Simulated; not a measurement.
# ZrPbO3: a test of stability by relaxation, part 2 of 3

This session takes ZrPbO3 and sets out to disturb the structure and relax it again.

DFT r2SCAN, scalar-relativistic, plane waves, PAW.

## 5. Relaxing from there

File input.yaml:

```yaml
crystal:
  lattice:
    - [4.1595502795, 0.0, 0.0]
    - [0.0, 4.1595502795, 0.0]
    - [0.0, 0.0, 4.1595502795]
  atoms:
    - { symbol: Zr, position: [0.0516493451, -0.0254012326, 0.0040304662] }
    - { symbol: Pb, position: [0.4870876637, 0.5063503081, 0.4989923835] }
    - { symbol: O, position: [0.4870876637, 0.0063503081, -0.0010076165] }
    - { symbol: O, position: [-0.0129123363, 0.0063503081, 0.4989923835] }
    - { symbol: O, position: [-0.0129123363, 0.5063503081, -0.0010076165] }
basis:
  ecutwfc: 500
kpoints:
  mp_grid: { grid: [6, 6, 6] }
hamiltonian:
  xc: r2scan
scf:
  occupations: { method: gaussian, width: 0.05 }
output:
  forces: true
  stress: true
  eigenvalues: true
relax:
  adjacent_minimum: "off"
  f_tol: 0.01
  max_steps: 80
  cell: { stress_tol: 0.1 }
```

Command:

```console
$ dft run input.yaml --threads 2 --pin off --max-ram 5120MiB --backend cpu --events-out ev --progress --plain --runs-dir out
```

The log of the run:

```text
Warning: RAYON_NUM_THREADS=2 ignored (pool sized by the plan → 2); use --threads N
Engine: dft, x86_64-unknown-linux-gnu
Pseudopotentials: kind: paw
Pseudopotential: Zr, paw, valence charge 12, recommended cutoff 500 eV (meta_gga), Zr.paw
Pseudopotential: Pb, paw, valence charge 14, recommended cutoff 500 eV (meta_gga), Pb.paw
Pseudopotential: O, paw, valence charge 6, recommended cutoff 500 eV (meta_gga), O.paw
Functional definition: r2SCAN
  parameter k0 = 0.174
  parameter k1 = 0.065
  parameter a1 = 4.9479
  exchange = r2scan_x(k0 = k0, k1 = k1, a1 = a1)
  correlation = r2scan_c
Crystal: 5 atoms, lattice volume = 71.968 Å³
Basis set: ecut = 500 eV, 1839 PW (Γ), exchange–correlation on 128×128×128 points (64 copies of the dense FFT grid, shifted against one another)
Bands: 27, of which v1, the nominal top of the filled ones, is band 22 counted from 1 (21 counted from 0)
Symmetry: 1 space group operations
Space group: P1 (ITA 1), of the structure as read, at distance tolerance 4.2e-5 Å
k-points: 112 of 216 (time reversal used)
Non-local potential: Zr, projectors of the file, l = 0: 3, l = 1: 2, l = 2: 2, l = 3: 2
Non-local potential: Pb, projectors of the file, l = 0: 2, l = 1: 2, l = 2: 2, l = 3: 2
Non-local potential: O, projectors of the file, l = 0: 2, l = 1: 2, l = 2: 1
PAW form: soft (Blöchl's): semilocal exchange-correlation on the pseudo side does not see the compensation charge
PAW frozen core: Zr, regenerated for the run's functional (the file was generated under x = pbe(κ = 0.804, μ = 0.2195149727645171), c = pbe(β = 0.06672455060314922))
PAW frozen core: Pb, regenerated for the run's functional (the file was generated under x = pbe(κ = 0.804, μ = 0.2195149727645171), c = pbe(β = 0.06672455060314922))
PAW frozen core: O, regenerated for the run's functional (the file was generated under x = pbe(κ = 0.804, μ = 0.2195149727645171), c = pbe(β = 0.06672455060314922))
PAW one-centre angular grid: Zr, 590 points (default); XC on 160 Gauss nodes
PAW one-centre angular grid: Pb, 590 points (default); XC on 160 Gauss nodes
PAW one-centre angular grid: O, 302 points (default); XC on 160 Gauss nodes
Initial density: superposition of atomic densities (neutral atoms: chi_scale 0, normalization atom), corrected by the library's trained network
Initial wavefunctions: pseudopotential atomic-orbital guess
Functional: x = r2scan, c = r2scan; τ floored in thin density (d = 2e-4 eV/Å³)
SCF iter   1: F=—  HF=-17826.440424 eV  |F-HF|=—  |Δ(HF+E_count)|=         —  Δρ=1.20e-2  dr2=1.22e-1  dr2_τ=2.64e-1  ethr=1.77e-3  ⟨swp⟩=6.5  Hψ=13404  notcnv=0
preconditioner: auto → Resta (q_TF=auto, 2.513 Å⁻¹)  ε∞=3.8  [insulator: Δε(μ)=2.752 eV  Ē_g=16.865 eV  σ=0.050 eV  W_gap=1.00  n_scr=18 (ndim 8)  ℏωp=28.4 eV  f_vac=0.000  D(μ)=0.00/eV (n_scr^D=0)  ε∞_Penn≈3.8]
SCF iter   2: F=—  HF=-17826.498083 eV  |F-HF|=—  |Δ(HF+E_count)|=   5.77e-2  Δρ=5.76e-3  dr2=1.02e-2  dr2_τ=4.48e-3  ethr=2.76e-4  ⟨swp⟩=2.1  Hψ=6103  notcnv=0  defer=112
SCF iter   3: F=—  HF=-17826.497485 eV  |F-HF|=—  |Δ(HF+E_count)|=   5.98e-4  Δρ=2.40e-3  dr2=2.92e-3  dr2_τ=2.32e-4  ethr=2.31e-5  ⟨swp⟩=2.6  Hψ=5132  notcnv=0  defer=112
SCF iter   4: F=—  HF=-17826.497153 eV  |F-HF|=—  |Δ(HF+E_count)|=   3.32e-4  Δρ=4.54e-4  dr2=9.57e-5  dr2_τ=1.38e-5  ethr=6.64e-6  ⟨swp⟩=2.5  Hψ=5006  notcnv=0  defer=112
SCF iter   5: F=—  HF=-17826.497179 eV  |F-HF|=—  |Δ(HF+E_count)|=   2.61e-5  Δρ=1.13e-4  dr2=8.54e-6  dr2_τ=9.38e-7  ethr=2.18e-7  ⟨swp⟩=2.7  Hψ=5024  notcnv=0  defer=112
SCF iter   6: F=—  HF=-17826.497182 eV  |F-HF|=—  |Δ(HF+E_count)|=   2.45e-6  Δρ=8.82e-5  dr2=4.64e-6  dr2_τ=6.29e-7  ethr=1.94e-8  ⟨swp⟩=2.0  Hψ=4871  notcnv=0  defer=112
SCF iter   7: F=—  HF=-17826.497181 eV  |F-HF|=—  |Δ(HF+E_count)|=   7.74e-7  Δρ=1.65e-5  dr2=2.02e-7  dr2_τ=1.63e-8  ethr=1.05e-8  ⟨swp⟩=2.0  Hψ=4469  notcnv=0  defer=112
SCF iter   8: F=-17826.497181 eV  HF=-17826.497181 eV  |F-HF|=9.82e-10  |Δ(HF+E_count)|=   8.99e-9  Δρ=2.63e-6  dr2=3.24e-9  dr2_τ=4.91e-10  ethr=2.27e-10  ⟨swp⟩=9.1  Hψ=12564  notcnv=0
SCF 1 converged in 8 iterations: F = -17826.497181 eV  dr2 = 3.24e-9
relax step   1: F+E_penalty+E_count = -17826.49718077 eV  Δ(F+E_penalty+E_count) = +0.000e0 eV  max|allowed force component| = 4.930e0 eV/Å  Δτ_max = 0.0000 Å  P = +5.400 GPa  Ω = 71.968 Å³  (8 SCF iters, dr2 threshold 1.00e-7 eV, accepted)
Crystal: 5 atoms, lattice volume = 72.665 Å³
Basis set: ecut = 500 eV, 1843 PW (Γ), exchange–correlation on 128×128×128 points (64 copies of the dense FFT grid, shifted against one another)
Initial density: handed on by an earlier stage of this run
Initial wavefunctions: those handed on with the density
iter 1 solved again at ethr=3.64e-4 eV; its pass at ethr=3.10e-3 eV (dr2=1.60e-1 eV) is discarded
SCF iter   1: F=—  HF=-17826.391441 eV  |F-HF|=—  |Δ(HF+E_count)|=         —  Δρ=1.63e-2  dr2=1.63e-1  dr2_τ=2.05e0  ethr=3.64e-4  ⟨swp⟩=1.1  Hψ=20329  notcnv=0
preconditioner: auto → Resta (q_TF=auto, 2.509 Å⁻¹)  ε∞=3.9  [insulator: Δε(μ)=2.804 eV  Ē_g=16.677 eV  σ=0.050 eV  W_gap=1.00  n_scr=18 (ndim 8)  ℏωp=28.2 eV  f_vac=0.001  D(μ)=0.00/eV (n_scr^D=0)  ε∞_Penn≈3.9]
SCF iter   2: F=—  HF=-17827.015689 eV  |F-HF|=—  |Δ(HF+E_count)|=   6.24e-1  Δρ=7.87e-3  dr2=2.70e-2  dr2_τ=2.53e-3  ethr=3.64e-4  ⟨swp⟩=3.2  Hψ=6642  notcnv=0
SCF iter   3: F=—  HF=-17827.013623 eV  |F-HF|=—  |Δ(HF+E_count)|=   2.07e-3  Δρ=3.30e-3  dr2=4.22e-3  dr2_τ=5.25e-4  ethr=6.14e-5  ⟨swp⟩=3.0  Hψ=5919  notcnv=0  defer=2
SCF iter   4: F=—  HF=-17827.014669 eV  |F-HF|=—  |Δ(HF+E_count)|=   1.05e-3  Δρ=1.09e-3  dr2=6.89e-4  dr2_τ=1.24e-4  ethr=9.60e-6  ⟨swp⟩=2.1  Hψ=5002  notcnv=0  defer=4
SCF iter   5: F=—  HF=-17827.014660 eV  |F-HF|=—  |Δ(HF+E_count)|=   9.17e-6  Δρ=4.02e-4  dr2=8.19e-5  dr2_τ=1.14e-5  ethr=1.57e-6  ⟨swp⟩=2.0  Hψ=4842  notcnv=0  defer=4
SCF iter   6: F=—  HF=-17827.014684 eV  |F-HF|=—  |Δ(HF+E_count)|=   2.38e-5  Δρ=9.95e-5  dr2=7.39e-6  dr2_τ=5.79e-7  ethr=1.86e-7  ⟨swp⟩=2.0  Hψ=4405  notcnv=0  defer=5
SCF iter   7: F=—  HF=-17827.014686 eV  |F-HF|=—  |Δ(HF+E_count)|=   2.57e-6  Δρ=6.33e-5  dr2=2.70e-6  dr2_τ=3.19e-7  ethr=1.68e-8  ⟨swp⟩=2.0  Hψ=4938  notcnv=0  defer=5
SCF iter   8: F=-17827.014686 eV  HF=-17827.014686 eV  |F-HF|=3.92e-8  |Δ(HF+E_count)|=   3.48e-7  Δρ=1.08e-5  dr2=1.14e-7  dr2_τ=3.48e-9  ethr=1.14e-9  ⟨swp⟩=4.1  Hψ=13305  notcnv=0
SCF 2 converged in 8 iterations: F = -17827.014686 eV  dr2 = 1.14e-7
relax step   2: F+E_penalty+E_count = -17827.01468572 eV  Δ(F+E_penalty+E_count) = -5.175e-1 eV  max|allowed force component| = 1.950e0 eV/Å  Δτ_max = 0.1946 Å  P = +0.742 GPa  Ω = 72.665 Å³  energy of the carried Pulay correction = -3.137e-4 eV  (8 SCF iters, dr2 threshold 5.00e-7 eV, accepted)
Crystal: 5 atoms, lattice volume = 71.139 Å³
Basis set: ecut = 500 eV, 1817 PW (Γ), exchange–correlation on 128×128×128 points (64 copies of the dense FFT grid, shifted against one another)
iter 1 solved again at ethr=2.78e-4 eV; its pass at ethr=3.10e-3 eV (dr2=1.22e-1 eV) is discarded
SCF iter   1: F=—  HF=-17826.612078 eV  |F-HF|=—  |Δ(HF+E_count)|=         —  Δρ=1.27e-2  dr2=1.24e-1  dr2_τ=1.92e0  ethr=2.78e-4  ⟨swp⟩=1.5  Hψ=20878  notcnv=0
preconditioner: auto → Resta (q_TF=auto, 2.518 Å⁻¹)  ε∞=3.9  [insulator: Δε(μ)=2.797 eV  Ē_g=16.869 eV  σ=0.050 eV  W_gap=1.00  n_scr=18 (ndim 8)  ℏωp=28.5 eV  f_vac=0.001  D(μ)=0.00/eV (n_scr^D=0)  ε∞_Penn≈3.9]
SCF iter   2: F=—  HF=-17827.277254 eV  |F-HF|=—  |Δ(HF+E_count)|=   6.65e-1  Δρ=6.70e-3  dr2=3.44e-2  dr2_τ=1.82e-3  ethr=2.78e-4  ⟨swp⟩=3.2  Hψ=6806  notcnv=0
SCF iter   3: F=—  HF=-17827.273283 eV  |F-HF|=—  |Δ(HF+E_count)|=   3.97e-3  Δρ=3.03e-3  dr2=6.81e-3  dr2_τ=4.55e-4  ethr=7.81e-5  ⟨swp⟩=2.8  Hψ=5521  notcnv=0  defer=16
SCF iter   4: F=—  HF=-17827.273940 eV  |F-HF|=—  |Δ(HF+E_count)|=   6.57e-4  Δρ=9.37e-4  dr2=5.17e-4  dr2_τ=7.31e-5  ethr=1.55e-5  ⟨swp⟩=2.0  Hψ=5191  notcnv=0  defer=18
SCF iter   5: F=—  HF=-17827.273968 eV  |F-HF|=—  |Δ(HF+E_count)|=   2.78e-5  Δρ=5.65e-4  dr2=1.80e-4  dr2_τ=3.02e-5  ethr=1.17e-6  ⟨swp⟩=2.0  Hψ=4993  notcnv=0  defer=18
SCF iter   6: F=—  HF=-17827.273955 eV  |F-HF|=—  |Δ(HF+E_count)|=   1.33e-5  Δρ=2.23e-4  dr2=2.88e-5  dr2_τ=1.18e-6  ethr=4.10e-7  ⟨swp⟩=2.2  Hψ=4045  notcnv=0  defer=20
SCF iter   7: F=—  HF=-17827.273955 eV  |F-HF|=—  |Δ(HF+E_count)|=   3.34e-7  Δρ=9.23e-5  dr2=5.06e-6  dr2_τ=5.08e-7  ethr=6.55e-8  ⟨swp⟩=2.0  Hψ=4883  notcnv=0  defer=20
SCF iter   8: F=-17827.273954 eV  HF=-17827.273954 eV  |F-HF|=1.29e-9  |Δ(HF+E_count)|=   6.96e-7  Δρ=1.10e-5  dr2=8.44e-8  dr2_τ=7.05e-9  ethr=1.14e-9  ⟨swp⟩=5.3  Hψ=14239  notcnv=0
SCF 3 converged in 8 iterations: F = -17827.273954 eV  dr2 = 8.44e-8
relax step   3: F+E_penalty+E_count = -17827.27395382 eV  Δ(F+E_penalty+E_count) = -2.593e-1 eV  max|allowed force component| = 2.782e-1 eV/Å  Δτ_max = 0.1951 Å  P = +3.851 GPa  Ω = 71.139 Å³  energy of the carried Pulay correction = +3.768e-4 eV  (8 SCF iters, dr2 threshold 5.00e-7 eV, accepted)
[... 13 lines left out ...]
relax step   4: F+E_penalty+E_count = -17827.31342068 eV  Δ(F+E_penalty+E_count) = -3.947e-2 eV  max|allowed force component| = 5.487e-1 eV/Å  Δτ_max = 0.1409 Å  P = +0.071 GPa  Ω = 73.620 Å³  energy of the carried Pulay correction = -7.383e-4 eV  (8 SCF iters, dr2 threshold 5.00e-7 eV, accepted)
[... 13 lines left out ...]
relax step   5: F+E_penalty+E_count = -17827.37785752 eV  Δ(F+E_penalty+E_count) = -6.444e-2 eV  max|allowed force component| = 2.081e-1 eV/Å  Δτ_max = 0.2000 Å  P = +0.499 GPa  Ω = 73.300 Å³  energy of the carried Pulay correction = -5.968e-4 eV  (8 SCF iters, dr2 threshold 5.00e-7 eV, accepted)
[... 13 lines left out ...]
relax step   6: F+E_penalty+E_count = -17827.38922394 eV  Δ(F+E_penalty+E_count) = -1.137e-2 eV  max|allowed force component| = 8.236e-3 eV/Å  Δτ_max = 0.0531 Å  P = +0.094 GPa  Ω = 73.643 Å³  energy of the carried Pulay correction = -7.485e-4 eV  (8 SCF iters, dr2 threshold 5.00e-7 eV, accepted)
[... 11 lines left out ...]
relax step   7: F+E_penalty+E_count = -17827.38930541 eV  Δ(F+E_penalty+E_count) = -8.147e-5 eV  max|allowed force component| = 1.676e-3 eV/Å  Δτ_max = 0.0046 Å  P = -0.003 GPa  Ω = 73.696 Å³  energy of the carried Pulay correction = -7.721e-4 eV  (6 SCF iters, dr2 threshold 1.05e-7 eV, accepted)
Initial wavefunctions: pseudopotential atomic-orbital guess (no wavefunctions were taken with the density)
iter 1 solved again at ethr=5.48e-8 eV; its pass at ethr=3.10e-3 eV (dr2=2.41e-5 eV) is discarded
SCF iter   1: F=—  HF=-17827.389977 eV  |F-HF|=—  |Δ(HF+E_count)|=         —  Δρ=1.34e-4  dr2=5.51e-7  dr2_τ=2.22e-6  ethr=5.48e-8  ⟨swp⟩=3.9  Hψ=22976  notcnv=0
preconditioner: auto → Resta (q_TF=auto, 2.504 Å⁻¹)  ε∞=3.8  [insulator: Δε(μ)=3.576 eV  Ē_g=16.773 eV  σ=0.050 eV  W_gap=1.00  n_scr=18 (ndim 8)  ℏωp=28.0 eV  f_vac=0.006  D(μ)=0.00/eV (n_scr^D=0)  ε∞_Penn≈3.8]
SCF iter   2: F=—  HF=-17827.390029 eV  |F-HF|=—  |Δ(HF+E_count)|=   5.17e-5  Δρ=6.85e-5  dr2=1.54e-7  dr2_τ=1.39e-6  ethr=1.25e-9  ⟨swp⟩=2.2  Hψ=5113  notcnv=0
SCF iter   3: F=—  HF=-17827.390042 eV  |F-HF|=—  |Δ(HF+E_count)|=   1.31e-5  Δρ=9.78e-6  dr2=4.90e-8  dr2_τ=1.17e-8  ethr=3.50e-10  ⟨swp⟩=2.0  Hψ=5320  notcnv=0
SCF iter   4: F=—  HF=-17827.390042 eV  |F-HF|=—  |Δ(HF+E_count)|=   1.37e-8  Δρ=1.58e-6  dr2=9.90e-10  dr2_τ=3.31e-10  ethr=1.11e-10  ⟨swp⟩=2.0  Hψ=4677  notcnv=0
SCF iter   5: F=—  HF=-17827.390042 eV  |F-HF|=—  |Δ(HF+E_count)|=   1.86e-9  Δρ=1.22e-6  dr2=9.11e-10  dr2_τ=1.50e-10  ethr=1.00e-12  ⟨swp⟩=6.9  Hψ=14103  notcnv=0
SCF iter   6: F=-17827.390042 eV  HF=-17827.390042 eV  |F-HF|=6.55e-11  |Δ(HF+E_count)|=  6.55e-11  Δρ=4.13e-7  dr2=1.18e-10  dr2_τ=1.05e-11  ethr=1.00e-12  ⟨swp⟩=3.8  Hψ=11997  notcnv=0
SCF 8 converged in 6 iterations: F = -17827.390042 eV  dr2 = 1.18e-10
relax step   8: F+E_penalty+E_count = -17827.39004206 eV  Δ(F+E_penalty+E_count) = -7.367e-4 eV  max|allowed force component| = 1.642e-3 eV/Å  Δτ_max = 0.0000 Å  P = -0.004 GPa  Ω = 73.696 Å³  stress off target by 1.59e-2 GPa  SCF on the basis re-selected at this cell (its energy is not comparable with the rows above)  (6 SCF iters)
basis re-selected at this cell: Δ(F+E_penalty+E_count) = -7.367e-4 eV, ΔP = -0.002 GPa vs the last step (what re-selecting the basis moved, of the pressure what is left beyond the Pulay correction that the steps carried, after the strain that the cell walked since its last selection, with what the two solves' SCF thresholds leave and, on support functions, any second-order correction that the steps lacked; it is no measure of the basis error at this ecutwfc). This SCF's stress stands 1.59e-2 GPa from its target on what of the cell is left free (relax.cell.stress_tol is 1.00e-1 GPa) and its largest allowed force component is 1.64e-3 eV/Å (relax.f_tol is 1.00e-2 eV/Å): within both
SCF converged after 6 iterations
Free energy (F): -17827.390042 eV
Harris-Foulkes:  -17827.390042 eV  (|F-HF|=6.55e-11)
Internal energy: -17827.390042 eV  (E = F + TS)
E sigma→0 (E₀):  -17827.390042 eV
Fermi energy:    10.693644 eV
--- Per-component energies (eV) ---
  E_band       = -175.174787
  E_kinetic    = 1150.284308
  E_local      = -2680.577272  (includes V_loc(G=0)·N_el)
  E_nonlocal   = 568.233324
  E_hartree    = 974.317419
  E_xc         = -587.554889
  E_vxc        = -677.452859  (∫ρ·V_xc dr)
  E_paw        = -13880.148169  (= ΣΔE_a)
  E_vpaw       = -527.770081  (= ΣTr[D̂ρ^β])
  E_aug_tail   = 0.003048  (compensation charges beyond the density's cutoff)
  E_vtau       = 43.470081  (kinetic-family band-sum trace: ∫τ·v_τ [+ j·A + Jᵃ·Aᵃ] dr)
  E_ewald      = -3372.652748
  E_core_change = 0.704938  (= ΣΔE_core)
  E_smearing   = -0.000000  (= −TS)
  E_closure    = 0.000000  (closes the sum)
  Σ components = -17827.390042   (vs F -17827.390042, Δ=0.00e0)
--- Forces (eV/Å), atoms counted from 1 ---
  atom   1  Zr     0.00066604    -0.00102039     0.00113550
  atom   2  Pb    -0.00032512     0.00013296     0.00014698
  atom   3  O     -0.00163869    -0.00045363     0.00008823
  atom   4  O      0.00054914    -0.00024069    -0.00143800
  atom   5  O      0.00076592     0.00156372     0.00008506
  max |Σ_I F_I| component: 1.80e-5 eV/Å
--- Stress (GPa, compression-positive) ---
       -0.004267      -0.008650       0.007625
       -0.008650      -0.003614      -0.011759
        0.007625      -0.011759      -0.004666
  P = ⅓ Tr σ = -0.0042 GPa (-0.042 kbar)
--- Band table (eV; the first three rows and the last of 112) ---
  k-point 0: bands = ["-39.9711", "-17.4134", "-17.4133", "-17.3942", "-9.1914", "-8.6150", "-8.6138", "-6.8565", "-6.8565", "-6.7745", "-6.6090", "-6.6087", "3.0218", "6.1988", "6.2415", "6.2422", "7.4801", "7.4806", "7.6190", "7.8213", "8.0099", "8.0113", "13.2622", "13.2640", "13.7068", "15.3966", "15.3988"]
  k-point 1: bands = ["-39.9703", "-17.4783", "-17.4120", "-17.3955", "-9.0919", "-8.6149", "-8.4805", "-6.8601", "-6.8507", "-6.7725", "-6.6032", "-6.5990", "2.7679", "6.0804", "6.2257", "6.2344", "7.3663", "7.4228", "7.5955", "7.6596", "7.9626", "8.0614", "13.2920", "13.6650", "13.7598", "14.6970", "15.5644"]
  k-point 2: bands = ["-39.9686", "-17.6075", "-17.4092", "-17.3929", "-8.9643", "-8.6171", "-8.1340", "-6.8650", "-6.8377", "-6.7662", "-6.5937", "-6.5722", "2.3529", "5.4235", "6.1118", "6.1901", "7.1572", "7.1665", "7.4700", "7.7032", "8.0991", "8.4175", "13.1972", "13.4740", "14.2527", "14.3951", "15.9308"]
  k-point 111: bands = ["-39.9611", "-17.6554", "-17.6553", "-17.6409", "-7.9983", "-7.9975", "-7.9858", "-6.7900", "-6.7899", "-6.6160", "-6.3464", "-6.3463", "2.2738", "4.4823", "4.4832", "5.0425", "5.0434", "5.0542", "6.0658", "8.5018", "8.5022", "8.7439", "15.3817", "15.5064", "15.5066", "16.0046", "16.0048"]
--- Relaxed structure (7 steps of the walk, 7 accepted, 1 SCFs on fresh bases) ---
  F+E_penalty+E_count = -17827.39004206 eV   max|allowed force component| = 1.642e-3 eV/Å   (the final SCF, on the basis selected at the relaxed cell)
  cell:  # Å, volume = 73.6961 Å³
    - [4.192843982137003, -0.020341904397221777, 0.020343168804848284]
    - [-0.020341904397221777, 4.192623033833597, -0.02015510894866217]
    - [0.020343168804848284, -0.02015510894866217, 4.192568528999641]
  atoms:
    - { symbol: Zr, position: [0.010817843659338218, -0.01078531377539977, 0.010769343422907057] }
    - { symbol: Pb, position: [0.5643288959045354, 0.43575090332660066, 0.5642012716586638] }
    - { symbol: O, position: [0.49237696075787923, 0.0337214050612843, -0.033682518254350875] }
    - { symbol: O, position: [-0.03375210736965504, 0.033703492341698976, 0.49239510871675013] }
    - { symbol: O, position: [-0.033771593052097724, 0.5076095128458161, -0.03368320534397025] }
```

It took 3.3 min on 2 threads of Oxide Virtual Turin-like (Zen 5), shared host; peak memory 0.68 GiB.

The steps of the relaxation:

```csv
step,E - E(step 1) (eV/cell),largest force component (eV/Å),pressure (GPa),volume (Å³)
1,0.0000,4.9301,5.40,71.97
2,-0.5175,1.9502,0.74,72.67
3,-0.7768,0.2782,3.85,71.14
4,-0.8162,0.5487,0.07,73.62
5,-0.8807,0.2081,0.50,73.30
6,-0.8920,0.0082,0.09,73.64
7,-0.8921,0.0017,0.00,73.70
8,-0.8929,0.0016,0.00,73.70
```

Step 1 is the start. Step 8 repeats the geometry before it on a plane-wave basis chosen anew for that cell, so its energy need not be comparable with the rows above.

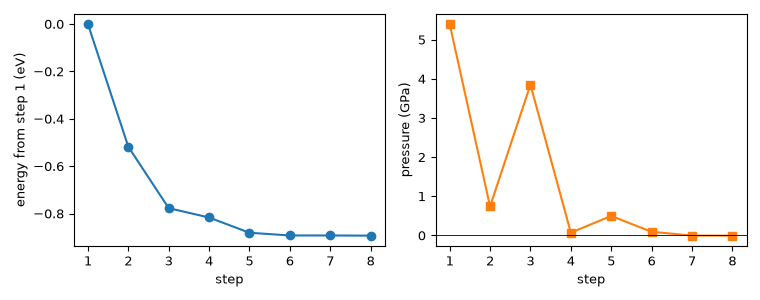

Energy and pressure along the relaxation.

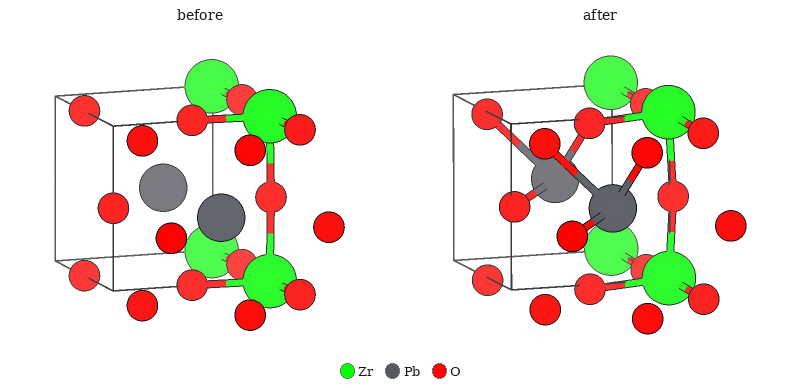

Before and after, at one scale.

|  | before | after | change |
| --- | --- | --- | --- |
| a (Å) | 4.160 | 4.193 | +0.8 % |
| b (Å) | 4.160 | 4.193 | +0.8 % |
| c (Å) | 4.160 | 4.193 | +0.8 % |
| α (°) | 90.00 | 90.55 | +0.6 % |
| β (°) | 90.00 | 89.44 | -0.6 % |
| γ (°) | 90.00 | 90.56 | +0.6 % |
| volume (Å³/atom) | 14.39 | 14.74 | +2.4 % |
| shortest distance (Å) | 1.816 | 2.033 | +11.9 % |
| space group (0.01 Å) | P1 | R3m | changed |

## 6. Breaking the symmetry

All atoms moved at random, sigma 0.15 Å a component. Displacements in the unstrained cell, with the mean shift removed:

| atom | ux (Å) | uy (Å) | uz (Å) |
| --- | --- | --- | --- |
| Zr1 | 0.075 | 0.046 | 0.069 |
| Pb2 | 0.073 | 0.086 | 0.039 |
| O3 | -0.001 | -0.164 | 0.078 |
| O4 | -0.078 | 0.177 | -0.098 |
| O5 | -0.070 | -0.145 | -0.088 |

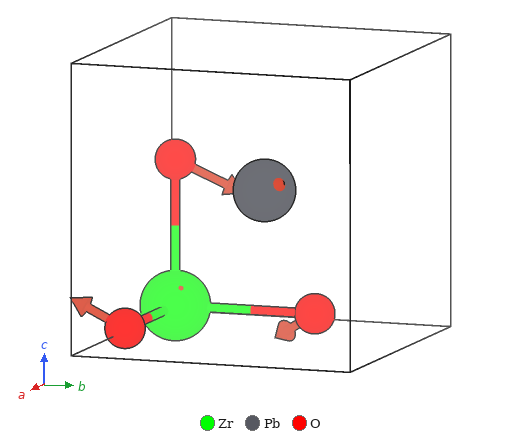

The displacements as arrows, enlarged. Each atom of the cell is drawn once.

(Part 2 of 3 ends here.)
